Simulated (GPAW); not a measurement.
# X-ray absorption near the Sc K edge of ScCd beside the emission into the same level

ScCd (space group Pm3̄m, No. 221); a = 3.526 Å. The absorbing Sc atom has eight Cd at 3.05 Å and six Sc at 3.53 Å as nearest neighbours. The Sc K edge was computed with LDA in GPAW, from dipole transitions into the empty bands. The core level stays filled, so the final states are those of the ground state. Each line is drawn as a Gaussian of 0.9 eV full width that widens to 3.5 eV at 25 eV.

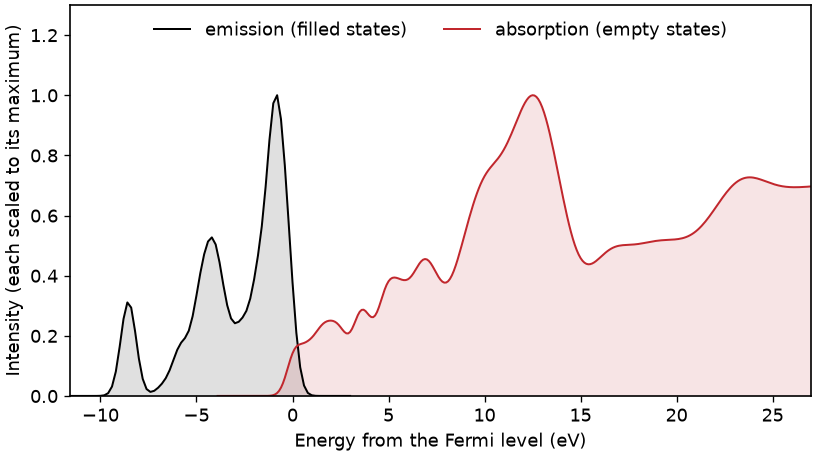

The emission is strongest 0.8 eV below the Fermi level, the absorption 12.5 eV above it. There is no gap on the mesh used, so the filled and empty parts meet. Both parts show the p character at the Sc atom: emission that of the filled bands, absorption that of the empty ones. Such bands belong to the neighbours as well. Quadrupole transitions into the 3d states, which add to the pre-edge, are left out. The missing core hole would change the absorption, in the first few eV most of all. The run says nothing on whether this crystal structure is the stable one.

Run times and hardware (GPAW, LDA, ScCd, 2 atoms, cutoff 430 eV), all on 4 MPI ranks of Arm Neoverse V2, shared host:

| run | k-mesh | spectrum's k-mesh | empty bands | wall time |
| --- | --- | --- | --- | --- |
| SCF | 7×7×7 | – | – | 4.3 s |
| core-level spectrum | 10×10×10 | 7×7×7 | 34 | 27 s |
